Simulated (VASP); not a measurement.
**Band-structure calculation, with input and output: BaS₂**

- system: BaS₂ (C2/c, 6 atoms in the cell)
- method: DFT, PBE, plane waves, PAW (VASP 6.6.1)

The structure derives from an entry of the Crystallography Open Database. The geometry comes from this level: r2SCAN (a point of a series of strains).

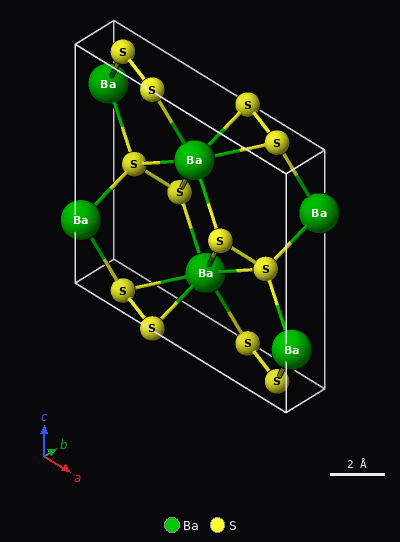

The input geometry (ball-and-stick view of the cell 2 times as large as that of the calculation, set on its symmetry axes, seen slightly off an axis). An atom can appear more than once, as a periodic image.

INCAR:
```
ENCUT = 520.000000
SIGMA = 0.020000
EDIFF = 1.00e-07
GGA = PE
PREC = Accurate
IBRION = -1
ISIF = 2
ISMEAR = -1
NBANDS = 31
NELM = 120
NSW = 0
LASPH = .TRUE.
LCHARG = .FALSE.
LWAVE = .FALSE.
LREAL = .FALSE.
```

KPOINTS:
```
KPOINTS created by Atomic Simulation Environment
0
Gamma
6 6 4
0 0 0
```

KPOINTS_OPT:
```
special points
10
Reciprocal
0.0000000000 0.0000000000 0.0000000000 1
-0.3343884917 0.3343884917 0.0000000000 1
-0.6656115083 -0.3343884917 0.0000000000 1
-0.5000000000 -0.5000000000 0.0000000000 1
-0.5000000000 -0.5000000000 0.5000000000 1
-0.7068421194 -0.2931578806 0.5000000000 1
-0.2931578806 0.2931578806 0.5000000000 1
0.0000000000 0.0000000000 0.5000000000 1
-0.5000000000 0.0000000000 0.5000000000 1
0.0000000000 0.5000000000 0.5000000000 1
```

POSCAR:
```
Ba S
 1.0000000000000000
     4.6772493000595832   -2.3930782540408337    0.0001755441108136
     4.6772493000595832    2.3930782540408337    0.0001755441108136
    -4.2983705730495689   -0.0000000000000000    7.9884913074033603
 Ba  S
   2   4
Cartesian
  3.6026566567971905 -1.7079395757309312  1.9972983709616541
  1.4534713702724056  1.7079395757309312  5.9915440246633338
  6.0964134933904166 -0.7030286569118048  0.1684331213912270
  1.1088998202039657 -0.7030286569118049  3.8261636205320806
 -1.0402854663208190  0.7030286569118049  7.8204092742337625
  3.9472282068656313  0.7030286569118048  4.1626787750929060
```

Hardware: 1 CPU thread, shared host.

Run as:
```bash
mpirun -np 1 vasp_std
```

OSZICAR:
```
N       E                     dE             d eps       ncg     rms          rms(c)
DAV:   1     0.289668559692E+03    0.28967E+03   -0.19087E+04  2914   0.123E+03
DAV:   2    -0.737590243246E+01   -0.29704E+03   -0.28723E+03  4101   0.232E+02
DAV:   3    -0.287609471711E+02   -0.21385E+02   -0.21235E+02  3765   0.662E+01
DAV:   4    -0.293130761997E+02   -0.55213E+00   -0.55136E+00  4750   0.102E+01
DAV:   5    -0.293176847877E+02   -0.46086E-02   -0.46076E-02  3846   0.974E-01    0.136E+01
DAV:   6    -0.288468190088E+02    0.47087E+00   -0.79042E-01  3613   0.326E+00    0.842E+00
DAV:   7    -0.288339996705E+02    0.12819E-01   -0.68819E-01  4007   0.344E+00    0.146E+00
DAV:   8    -0.288361637223E+02   -0.21641E-02   -0.83939E-02  3615   0.128E+00    0.443E-01
DAV:   9    -0.288378665885E+02   -0.17029E-02   -0.55189E-03  3734   0.330E-01    0.147E-01
DAV:  10    -0.288388663619E+02   -0.99977E-03   -0.80137E-04  3847   0.120E-01    0.529E-02
DAV:  11    -0.288393954186E+02   -0.52906E-03   -0.49962E-04  3561   0.110E-01    0.228E-02
DAV:  12    -0.288394712508E+02   -0.75832E-04   -0.10545E-04  3870   0.483E-02    0.840E-03
DAV:  13    -0.288394730879E+02   -0.18371E-05   -0.74865E-06  4686   0.109E-02    0.271E-03
DAV:  14    -0.288394733899E+02   -0.30197E-06   -0.66376E-07  3750   0.380E-03    0.111E-03
DAV:  15    -0.288394733986E+02   -0.87734E-08   -0.99017E-08  2745   0.163E-03
   1 F= -.28839473E+02 E0= -.28839473E+02  d E =-.586759E-12
       N       E                     dE             ncg
DAV:   1     0.451334597408E+04   -0.92163E+04      620
DAV:   2     0.163378191653E+04   -0.28796E+04      842
DAV:   3     0.142114027772E+04   -0.21264E+03      818
DAV:   4     0.141528582266E+04   -0.58545E+01     1000
DAV:   5     0.141522450924E+04   -0.61313E-01      776
DAV:   6     0.141522259212E+04   -0.19171E-02     1008
DAV:   7     0.141522257541E+04   -0.16706E-04      784
DAV:   8     0.141522257503E+04   -0.38284E-06      864
DAV:   9     0.141522257501E+04   -0.11805E-07      600
```

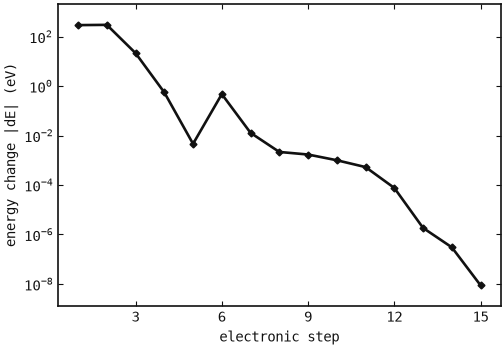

Convergence of the self-consistent field: energy change |dE| against the electronic step. It takes 15 electronic steps. The density is held fixed in the first few steps, and dE rises again when its update begins.

Parts of OUTCAR:
```
k-points           NKPTS =     47   k-points in BZ     NKDIM =     47   number of bands    NBANDS=     31

   NELECT =      44.0000    total number of electrons

   dimension x,y,z NGX =    40 NGY =   40 NGZ =   70
   dimension x,y,z NGXF=    80 NGYF=   80 NGZF=  140

  energy-cutoff  :      520.00
  volume of cell :      178.83
      direct lattice vectors                 reciprocal lattice vectors
     4.677249300 -2.393078254  0.000175544     0.106898279 -0.208935917  0.057518798
     4.677249300  2.393078254  0.000175544     0.106898279  0.208935917  0.057518798
    -4.298370573  0.000000000  7.988491307    -0.000004698  0.000000000  0.125177554

 k-points in reciprocal lattice and weights: KPOINTS created by Atomic Simulation Env
   0.00000000  0.00000000  0.00000000       0.007
   0.16666667 -0.00000000  0.00000000       0.028
   0.33333333  0.00000000 -0.00000000       0.028
   0.50000000  0.00000000  0.00000000       0.014
   0.16666667  0.16666667  0.00000000       0.014
   0.33333333  0.16666667  0.00000000       0.028
   0.50000000  0.16666667 -0.00000000       0.028
  -0.33333333  0.16666667  0.00000000       0.028
  -0.16666667  0.16666667  0.00000000       0.014
   0.33333333  0.33333333 -0.00000000       0.014
   0.50000000  0.33333333 -0.00000000       0.028
  -0.33333333  0.33333333  0.00000000       0.014
   0.50000000  0.50000000  0.00000000       0.007
   0.00000000  0.00000000  0.25000000       0.014
   0.16666667  0.00000000  0.25000000       0.028
   0.33333333  0.00000000  0.25000000       0.028
   0.50000000  0.00000000  0.25000000       0.028
  -0.33333333 -0.00000000  0.25000000       0.028
  -0.16666667 -0.00000000  0.25000000       0.028
   0.16666667  0.16666667  0.25000000       0.014
   0.33333333  0.16666667  0.25000000       0.028
   0.50000000  0.16666667  0.25000000       0.028
  -0.33333333  0.16666667  0.25000000       0.028
  -0.16666667  0.16666667  0.25000000       0.028
   0.33333333  0.33333333  0.25000000       0.014
   0.50000000  0.33333333  0.25000000       0.028
  -0.33333333  0.33333333  0.25000000       0.028
  -0.16666667  0.33333333  0.25000000       0.028
   0.50000000  0.50000000  0.25000000       0.014
  -0.33333333  0.50000000  0.25000000       0.028
  -0.16666667  0.50000000  0.25000000       0.028
  -0.33333333 -0.33333333  0.25000000       0.014
  -0.16666667 -0.33333333  0.25000000       0.028
  -0.16666667 -0.16666667  0.25000000       0.014
   0.00000000  0.00000000  0.50000000       0.007
   0.16666667 -0.00000000  0.50000000       0.028
   0.33333333  0.00000000  0.50000000       0.028
   0.50000000  0.00000000  0.50000000       0.014
   0.16666667  0.16666667  0.50000000       0.014
   0.33333333  0.16666667  0.50000000       0.028
   0.50000000  0.16666667  0.50000000       0.028
  -0.33333333  0.16666667  0.50000000       0.028
  -0.16666667  0.16666667  0.50000000       0.014
   0.33333333  0.33333333  0.50000000       0.014
   0.50000000  0.33333333  0.50000000       0.028
  -0.33333333  0.33333333  0.50000000       0.014
   0.50000000  0.50000000  0.50000000       0.007

 E-fermi :   2.7314

 k-point     1 :       0.0000    0.0000    0.0000
  band No.  band energies     occupation
      1     -24.4546      2.00000
      2     -24.4360      2.00000
      3     -12.0556      2.00000
      4     -11.6819      2.00000
      5      -9.7192      2.00000
      6      -9.6803      2.00000
      7      -9.6749      2.00000
      8      -9.6439      2.00000
      9      -9.6303      2.00000
     10      -9.1410      2.00000
     11      -7.4231      2.00000
     12      -7.3098      2.00000
     13      -2.5163      2.00000
     14      -2.4525      2.00000
     15      -1.4600      2.00000
     16      -0.6437      2.00000
     17      -0.2779      2.00000
     18      -0.1098      2.00000
     19       1.2449      2.00000
     20       1.4881      2.00000
     21       1.9014      2.00000
     22       2.1363      2.00000
     23       5.0835      0.00000
     24       5.6926      0.00000
     25       5.9297      0.00000
     26       6.3766      0.00000
     27       6.4863      0.00000
     28       6.5145      0.00000
     29       6.7844      0.00000
     30       7.2748      0.00000
     31       7.5033      0.00000

 k-point     2 :       0.1667   -0.0000    0.0000
  band No.  band energies     occupation
      1     -24.4509      2.00000
      2     -24.4348      2.00000
      3     -11.9699      2.00000
      4     -11.7448      2.00000
      5      -9.7698      2.00000
      6      -9.7458      2.00000
      7      -9.6973      2.00000
      8      -9.6424      2.00000
      9      -9.5361      2.00000
     10      -9.2466      2.00000
     11      -7.5038      2.00000
     12      -7.3205      2.00000
     13      -2.4906      2.00000
     14      -2.1306      2.00000
     15      -1.2194      2.00000
     16      -0.6281      2.00000
     17      -0.5232      2.00000
     18      -0.2396      2.00000
     19       1.3132      2.00000
     20       1.5214      2.00000
     21       1.9238      2.00000
     22       2.0596      2.00000
     23       5.4369      0.00000
     24       5.6494      0.00000
     25       5.9741      0.00000
     26       6.2530      0.00000
     27       6.5977      0.00000
     28       6.8336      0.00000
     29       7.1550      0.00000
     30       7.4285      0.00000
     31       7.7687      0.00000

 k-point     3 :       0.3333    0.0000   -0.0000
  band No.  band energies     occupation
      1     -24.4430      2.00000
      2     -24.4326      2.00000
      3     -11.8925      2.00000
      4     -11.7315      2.00000
      5      -9.9265      2.00000
      6      -9.8009      2.00000
      7      -9.7359      2.00000
      8      -9.6821      2.00000
      9      -9.4827      2.00000
     10      -9.3486      2.00000
     11      -7.7269      2.00000
     12      -7.2435      2.00000
     13      -2.4924      2.00000
     14      -1.4000      2.00000
     15      -0.9292      2.00000
     16      -0.7752      2.00000
     17      -0.5381      2.00000
     18      -0.3890      2.00000
     19       1.2261      2.00000
     20       1.6078      2.00000
     21       1.9925      2.00000
     22       2.1276      2.00000
     23       4.7044      0.00000
     24       5.7757      0.00000
     25       6.1144      0.00000
     26       6.4227      0.00000
     27       6.9936      0.00000
     28       7.3738      0.00000
     29       7.5794      0.00000
     30       7.6646      0.00000
     31       8.1006      0.00000

 k-point     4 :       0.5000    0.0000    0.0000
  band No.  band energies     occupation
      1     -24.4387      2.00000
      2     -24.4319      2.00000
      3     -11.9024      2.00000
      4     -11.6688      2.00000
      5      -9.8446      2.00000
      6      -9.8292      2.00000
      7      -9.8026      2.00000
      8      -9.7551      2.00000
      9      -9.5131      2.00000
     10      -9.4407      2.00000
     11      -7.7894      2.00000
     12      -7.2044      2.00000
     13      -2.4936      2.00000
     14      -1.0887      2.00000
     15      -0.8286      2.00000
     16      -0.6749      2.00000
     17      -0.5727      2.00000
     18      -0.4805      2.00000
     19       1.1554      2.00000
     20       1.7834      2.00000
     21       2.0778      2.00000
     22       2.1835      2.00000
     23       3.9811      0.00000
     24       5.6874      0.00000
     25       6.4433      0.00000
     26       6.7702      0.00000
     27       7.2438      0.00000
     28       7.4807      0.00000
     29       7.5857      0.00000
     30       7.9860      0.00000
     31       8.0333      0.00000

 k-point     5 :       0.1667    0.1667    0.0000
  band No.  band energies     occupation
      1     -24.4513      2.00000
      2     -24.4370      2.00000
      3     -11.9490      2.00000
      4     -11.7407      2.00000
      5      -9.8219      2.00000
      6      -9.7070      2.00000
      7      -9.6927      2.00000
      8      -9.6440      2.00000
      9      -9.5197      2.00000
     10      -9.2445      2.00000
     11      -7.4945      2.00000
     12      -7.4459      2.00000
     13      -2.1638      2.00000
     14      -2.0860      2.00000
     15      -1.2132      2.00000
     16      -0.5872      2.00000
     17      -0.3395      2.00000
     18      -0.2917      2.00000
     19       1.3169      2.00000
     20       1.5806      2.00000
     21       1.7380      2.00000
     22       2.0298      2.00000
     23       5.3173      0.00000
     24       5.3373      0.00000
     25       6.0782      0.00000
     26       6.2773      0.00000
     27       6.3522      0.00000
     28       6.6230      0.00000
     29       6.9833      0.00000
     30       7.4241      0.00000
     31       7.7223      0.00000

 [... the levels of 41 k-points are left out ...]

 k-point    47 :       0.5000    0.5000    0.5000
  band No.  band energies     occupation
      1     -24.4406      2.00000
      2     -24.4406      2.00000
      3     -11.7229      2.00000
      4     -11.7229      2.00000
      5      -9.9986      2.00000
      6      -9.9986      2.00000
      7      -9.7391      2.00000
      8      -9.7391      2.00000
      9      -9.3400      2.00000
     10      -9.3400      2.00000
     11      -7.7201      2.00000
     12      -7.7201      2.00000
     13      -0.7673      2.00000
     14      -0.7673      2.00000
     15      -0.6098      2.00000
     16      -0.6098      2.00000
     17      -0.4940      2.00000
     18      -0.4940      2.00000
     19       1.4174      2.00000
     20       1.4174      2.00000
     21       1.8411      2.00000
     22       1.8411      2.00000
     23       4.0100      0.00000
     24       4.0100      0.00000
     25       6.2962      0.00000
     26       6.2962      0.00000
     27       6.5641      0.00000
     28       6.5641      0.00000
     29       6.7953      0.00000
     30       6.7953      0.00000
     31       7.9093      0.00000

  Total        0.7230978      0.9517497      0.8883158      0.0000000      0.0000000     -0.0151400
  in kB        6.4782343      8.5267278      7.9584230      0.0000000      0.0000000     -0.1356394
  external PRESSURE =       7.6544617 kB  Pullay stress =       0.0000000 kB

 POSITION                                       TOTAL-FORCE (eV/Angst)
 -----------------------------------------------------------------------------------
      3.60266     -1.70794      1.99730         0.000000     -0.002275     -0.000000
      1.45347      1.70794      5.99154         0.000000      0.002275     -0.000000
      6.09641     -0.70303      0.16843        -0.072607      0.059223      0.024287
      1.10890     -0.70303      3.82616         0.072607      0.059223     -0.024287
     -1.04029      0.70303      7.82041         0.072607     -0.059223     -0.024287
      3.94723      0.70303      4.16268        -0.072607     -0.059223      0.024287
 -----------------------------------------------------------------------------------
    total drift:                                0.000000      0.000000      0.000000

  FREE ENERGIE OF THE ION-ELECTRON SYSTEM (eV)
  ---------------------------------------------------
  free  energy   TOTEN  =       -28.8394733986 eV

  energy  without entropy=      -28.8394733986  energy(sigma->0) =      -28.83947340
```

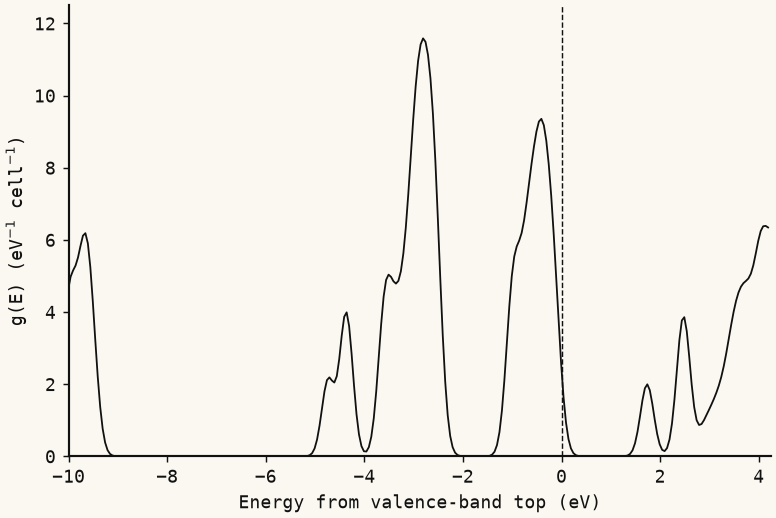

Density of states (the curve is built from the levels of the k mesh with Gaussians 0.3 eV wide, which also blur the band edges), with energies from the valence-band top. There is a gap of 1.64 eV on the k-point mesh. Small ripples come from the finite k-point mesh.

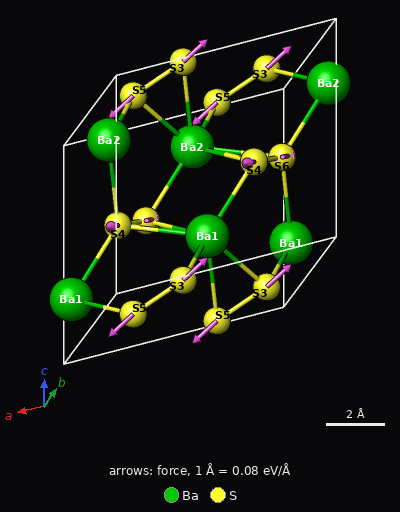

Forces on the atoms as pink arrows (ball-and-stick view of the cell 2 times as large as that of the calculation, set on its symmetry axes, seen at an oblique angle; atoms are numbered from 1 in the order of the input); the smallest are left out. The largest act on all 4 S atoms (0.10 eV/Å). The geometry is not a stationary point of this energy.

Results in brief:

| quantity | value |
| --- | --- |
| outcome | converged |
| space group (tolerance 0.01 Å) | C2/c (15) |
| electrons treated | 44 |
| free energy | −28.8395 eV |
| Fermi energy | 2.731 eV |
| band gap | 1.64 eV |
| pressure | 0.77 GPa |
| largest force (length of the vector) | 0.097 eV/Å |
| wall time | 6 min |
| peak memory | 0.53 GiB |

Hardware used: one MPI rank of Intel Xeon Platinum 8488C. The machine was shared with other jobs.
